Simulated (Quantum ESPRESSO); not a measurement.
Input

```
&CONTROL
  calculation = 'scf'
  prefix = 'pwscf'
  outdir = './tmp'
  pseudo_dir = './pseudo'
  tprnfor = .true.
  tstress = .true.
  disk_io = 'low'
/
&SYSTEM
  ibrav = 0
  nat = 2
  ntyp = 2
  ecutwfc = 60
  ecutrho = 480
  nbnd = 15
  occupations = 'smearing'
  smearing = 'fd'
  degauss = 0.00367493
/
&ELECTRONS
  conv_thr = 4d-10
  electron_maxstep = 120
  mixing_beta = 0.5
/
ATOMIC_SPECIES
Cd   112.4140 Cd.pbe-dn-rrkjus_psl.0.3.1.UPF
S     32.0600 s_pbe_v1.4.uspp.F.UPF
CELL_PARAMETERS angstrom
   4.2611695877    0.0000000000    0.0000000000
  -2.1305847939    3.6902811128    0.0000000000
   0.0000000000    0.0000000000    5.8041729400
ATOMIC_POSITIONS crystal
Cd     0.0000000000    0.0000000000    0.4426919200
S      0.6666666667    0.3333333333    0.4343080800
K_POINTS automatic
7 7 5 0 0 0
```

Launched as:

```sh
OMP_NUM_THREADS=1 pw.x -in pw.in > pw.out
OMP_NUM_THREADS=1 pp.x -in pp_density.in > pp_density.out
OMP_NUM_THREADS=1 pp.x -in pp_potential.in > pp_potential.out
```

Below, planes, directions and counts refer to the conventional cell (a = 4.26 Å, b = 4.26 Å, c = 5.80 Å, α = 90.00°, β = 90.00°, γ = 120.00°).

Space group P3m1; a structure from a database of computed crystals, not necessarily the ambient phase.

All numbers below come from Quantum ESPRESSO, Kohn-Sham DFT of a periodic cell, PBE, SSSP 1.3 efficiency PBE.

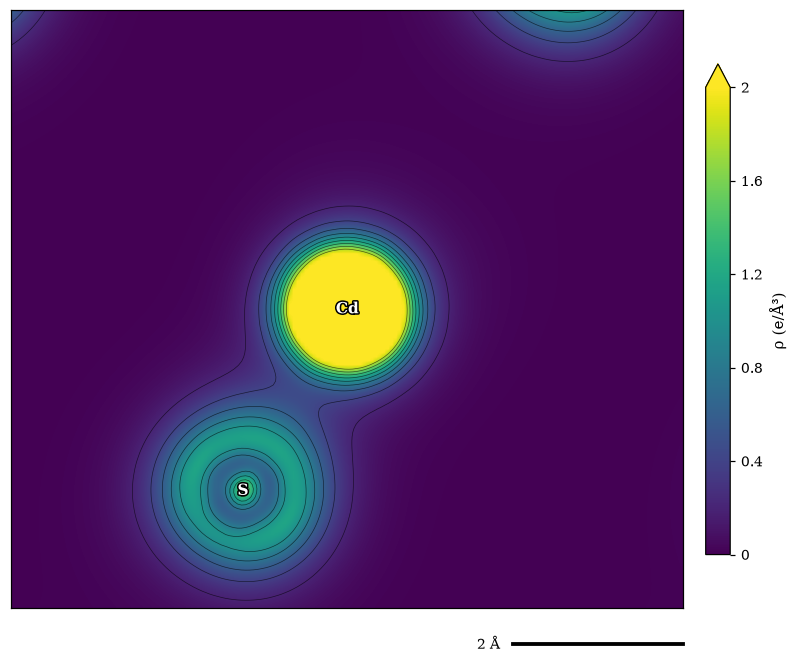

CdS. Valence electron density on the (111) plane of the conventional cell.

The density is the valence pseudo-density of a pseudopotential calculation; it isn't the true density close to the nuclei.

> Interpret the plot.

- The plane passes through Cd and S nuclei.
- Cd–S (2.46 Å): ρ at the midpoint is about 0.47 e/Å³.
- The density dies away to nearly zero in the voids.

> Does the calculation make it a metal, or give it a gap?

It is gapped, with a Kohn–Sham gap of 1.4 eV on the k-point mesh (the band edges may lie off the mesh, which would make the gap smaller).

Time and hardware: the PBE single point behind this (2 atoms in its input) needed 56 s of wall time on one thread of Intel Xeon Platinum 8488C (Sapphire Rapids). The host was shared with other jobs. The version of Quantum ESPRESSO was 7.5.
